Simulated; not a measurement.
# SiC (P6_3mc): stress along the axis against strain, fitted and tested on a withheld row

System: SiC (P6_3mc), 4 C and 4 Si in the cell. From the study “SiC (P6_3mc) under uniaxial strain along c”.

Method: DFT LDA, scalar-relativistic, plane waves, PAW; PAW set soft_1. Settings shared by all rows: cutoff 420 eV, 9×9×4 k-mesh. The PAW files were made for PBE; the program adapts parts of them to the functional of the run, but their partial waves stay those of PBE, an approximation that was not tested in this session. Only the zone centre was solved, so an instability at another wavevector cannot show here.

Stress is positive in compression; energies are extrapolated to zero smearing, and E0 is that at rest; the edges not held and the atoms are relaxed in each cell.

Results; the value marked ? is withheld:

| strain (%) | stress along the axis (GPa) |
| --- | --- |
| -4 | 23.28 |
| -3 | 17.29 |
| -2 | 11.39 |
| -1 | 5.62 |
| 0 | 0.00 |
| 1 | -5.44 |
| 2 | -10.68 |
| 3 | ? |
| 4 | -20.45 |

What stress along the axis should the row at strain = 3 % hold? Fit a suitable law to the other rows.

**Law.** Hooke's law makes the stress proportional to the strain at first, and higher-order elasticity bends the line, so a cubic is fitted; stress is positive in compression. In symbols, σ = c0 + c1 x + c2 x² + c3 x³, x in %, with stress along the axis in GPa.

**Fit.** Least squares on 8 rows gives c0 = 0.0015038, c1 = -5.5352, c2 = 0.088402 and c3 = 0.0042982.

| strain (%) | computed | fit | computed − fit |
| --- | --- | --- | --- |
| -4 | 23.28 | 23.282 | -0.002 |
| -3 | 17.29 | 17.287 | 0.003 |
| -2 | 11.39 | 11.391 | -0.001 |
| -1 | 5.62 | 5.621 | -0.001 |
| 0 | 0.00 | 0.002 | -0.002 |
| 1 | -5.44 | -5.441 | 0.001 |
| 2 | -10.68 | -10.681 | 0.001 |
| 4 | -20.45 | -20.450 | 0.000 |

The slope at zero strain gives a Young’s modulus of −100 c1 = 554 GPa along c.

**Prediction.** At strain = 3 % the law predicts -15.692 GPa. The computed value is -15.69 GPa, within one unit of its last digit of the prediction. The row lies between fitted rows, so this is an interpolation. The miss is of the size of the rounding of the printed values.

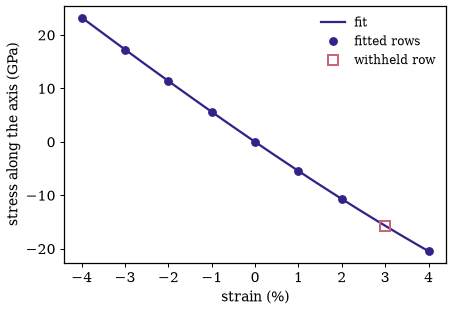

The rows, the fitted law and the withheld row.

Measured cost of this study's runs, whether or not they are used above (LDA, SiC, 8 atoms, k-mesh 9×9×4, cutoff 420 eV), all on 8 threads of Arm Neoverse V1, shared host:

| run | runs | wall time |
| --- | --- | --- |
| cell relaxation | 10 | 4.5 to 14 s each |
| DFPT phonons | 9 | 43 to 45 s each |

[Hosts, paths, dates, database ids (printed as entryN), source tags and the programs' standing remarks are cut or masked in the printed files.]
